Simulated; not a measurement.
## Single-point calculation of CH$_{4}$B$_{2}$FGa

CH$_{4}$B$_{2}$FGa, computed with RKS HSE06-d4/cc-pVDZ.

Some settings of this run were made unusual or wrong on purpose. The geometry comes from this level: PBE0-D4/def2-TZVP.

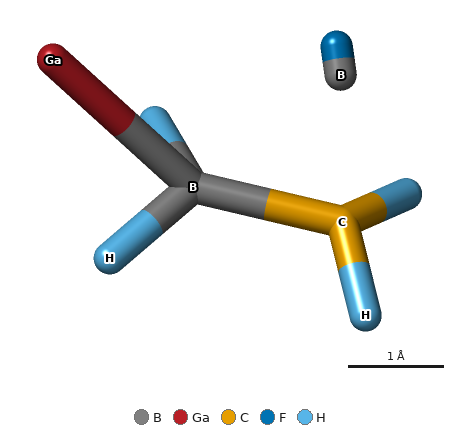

*The structure as given in the input (stick view, seen at a tilt). Sticks mark near contacts.*

Bond lengths as drawn: B–C 1.62 Å, B–F 0.30 Å, B–Ga 2.19 Å, B–H 1.23 Å and C–H 1.09 Å.

Input file:
```yaml
crystal:
  periodic: [false, false, false]
  atoms:
    - {symbol: B, position_ang: [0.044961, 0.209169, 0.717988]}
    - {symbol: Ga, position_ang: [-1.339671, 1.900967, 0.679015]}
    - {symbol: C, position_ang: [0.648741, -0.898137, -0.302185]}
    - {symbol: B, position_ang: [-0.585789, 0.342647, -2.097084]}
    - {symbol: F, position_ang: [-0.885789, 0.342647, -2.097084]}
    - {symbol: H, position_ang: [0.720011, 1.161387, 1.098105]}
    - {symbol: H, position_ang: [-0.814754, -0.084450, 1.543581]}
    - {symbol: H, position_ang: [0.336114, -1.931363, -0.161759]}
    - {symbol: H, position_ang: [1.703245, -0.817207, -0.560188]}
basis:
  gaussian: {orbitals: cc-pVDZ, fitting: {mean_field: def2-universal-jkfit}}
hamiltonian: {xc: {name: HSE06}, dispersion: d4}
output: {forces: true}
```

Launched with:
```bash
dft run in.yaml --threads 4 --pin off --events-out ev --progress --plain --max-ram 10444MiB
```

The program's output:
```
Functional definition: HSE06
  name "HSE06"
  cite "Heyd, Scuseria & Ernzerhof, J. Chem. Phys. 118, 8207 (2003) doi:10.1063/1.1564060"
  cite "Krukau, Vydrov, Izmaylov & Scuseria, J. Chem. Phys. 125, 224106 (2006) doi:10.1063/1.2404663"
  cite "Heyd & Scuseria, J. Chem. Phys. 120, 7274 (2004) doi:10.1063/1.1668634"
  cite "Ernzerhof & Perdew, J. Chem. Phys. 109, 3313 (1998) doi:10.1063/1.476928"
  cite "Perdew, Burke & Ernzerhof, Phys. Rev. Lett. 77, 3865 (1996) doi:10.1103/PhysRevLett.77.3865"
  parent pbe
  parameter a = 0.25
  parameter omega = 0.11/bohr
  # The whole range is PBE's own exchange, as in plane waves. The composition of these papers is wPBEh.
  exchange = pbe_x - a*pbe_x_sr(omega) + a*exact_x_sr(omega)
  correlation = pbe_c
640 factors; integrals over basis functions are off by at most 2.6e-1 eV
640 factors; integrals over basis functions are off by at most 1.8e-7 eV
mean field evaluation 1: about -56990.1171 eV, gradient 7.8e1 eV
mean field evaluation 2: about -56728.2220 eV, gradient 1.9e2 eV
mean field evaluation 4: about -57008.0051 eV, gradient 3.0e1 eV
mean field evaluation 8: about -57013.4355 eV, gradient 2.4e0 eV
mean field evaluation 16: about -57013.4738 eV, gradient 4.6e-4 eV
mean field -57013.47383549 eV, -2095.2065183335 hartree, gradient 1.1e-5 eV, S^2 0.000000; 1 other end points of the search recorded, 0 dependent functions left out
the calculation of the forces begins
reference -57013.47387161 eV, -2095.2065196613 hartree; 30, 30 occupied and 73, 73 virtual orbitals, 640 factors
Total energy: -57013.66772671 eV, -2095.2136437047 hartree
Atom 0 at     0.044961     0.209169     0.717988 Å, force     1.710236    -3.317112    -2.088650 eV/Å
Atom 1 at    -1.339671     1.900967     0.679015 Å, force    -0.636027     0.722359    -0.214378 eV/Å
Atom 2 at     0.648741    -0.898137    -0.302185 Å, force    -1.801558     2.222842     2.186196 eV/Å
Atom 3 at    -0.585789     0.342647    -2.097084 Å, force  3577.426355     2.591471    -5.528492 eV/Å
Atom 4 at    -0.885789     0.342647    -2.097084 Å, force -3576.043031    -2.518766     6.949852 eV/Å
Atom 5 at     0.720011     1.161387     1.098105 Å, force    -0.112518     0.438751    -0.481846 eV/Å
Atom 6 at    -0.814754    -0.084450     1.543581 Å, force    -0.434598    -0.002393    -0.217175 eV/Å
Atom 7 at     0.336114    -1.931363    -0.161759 Å, force    -0.356471    -0.373319    -0.052226 eV/Å
Atom 8 at     1.703245    -0.817207    -0.560188 Å, force     0.247613     0.236166    -0.553282 eV/Å
Dipole moment:    -0.138446    -0.424704    -0.993116 e Å
```

What the run reported:

```tsv
quantity	value
outcome	converged
total energy	−57013.6677 eV
mean-field energy	−57013.4739 eV
dispersion energy	−0.1939 eV
SCF solution under orbital rotations	stable
largest force (length of the vector)	3577.432 eV/Å
dipole moment	5.23 D
hardware	4 threads of Arm Neoverse V1, 23 GiB of memory available, shared host
wall time	1.9 s (CPU time 6.6 s)
peak memory	0.42 GiB
```

Diagnosis:

This input holds a deliberate fault: two atoms are placed far too close. The program still converged, but the numbers can't be taken as results for the intended system.
